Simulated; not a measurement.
Input

```
crystal:
  lattice:
    - [0.0, 2.336222202, 2.2668563963]
    - [2.2668563963, 0.0, 2.2668563963]
    - [2.2668563963, 2.336222202, 0.0]
  atoms:
    - { symbol: B, position: [0.0, 0.0, 0.0] }
    - { symbol: P, position: [0.75, 0.75, 0.75] }
basis:
  ecutwfc: 520.0
kpoints:
  mp_grid: { grid: [12, 12, 12] }
hamiltonian:
  xc: pbesol
scf:
  occupations: { method: gaussian, width: 0.05 }
output:
  forces: true
  stress: true
  eigenvalues: true
  write_density: true
  write_potential: true
  elf: true
  volumetric_format: npy
```

Run with:

```sh
dft run input.yaml --threads 1 --pin off --max-ram 2048MiB --backend cpu --events-out ev --progress --plain --runs-dir out
```

Below, planes, directions and counts refer to the conventional cell (a = 3.21 Å, b = 3.21 Å, c = 4.67 Å, α = 90.00°, β = 90.00°, γ = 90.00°).

Space group I-4m2; computed pressure about −6 GPa in this cell.

Level of theory: DFT PBEsol, scalar-relativistic, plane waves, PAW.

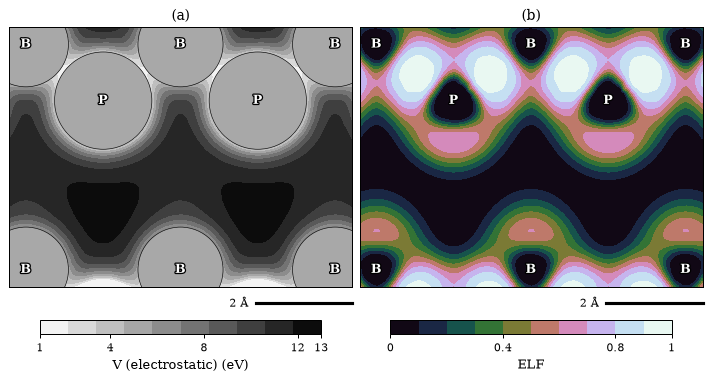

BP. (a) electrostatic potential energy of an electron; (b) ELF on the (100) plane of the conventional cell. Grey discs cover the atomic cores in the potential map.

In a PAW calculation such maps are meaningful between the atoms, not at the nuclei.

Question: Describe what can be read from this map.

Answer: The plane passes through B and P nuclei.
B–P (1.98 Å): the ELF peaks at about 0.95 between the atoms; a shared electron pair.
Outside the cores the potential energy rises away from the atoms and is highest about 2.0 Å from the nearest atoms; its zero is arbitrary.

Timing: the PBEsol single point behind this (2 atoms in its input) needed 5 s on one thread of Arm Neoverse V2, with a peak memory of 0.34 GiB. The host was shared, and the program was a development build.
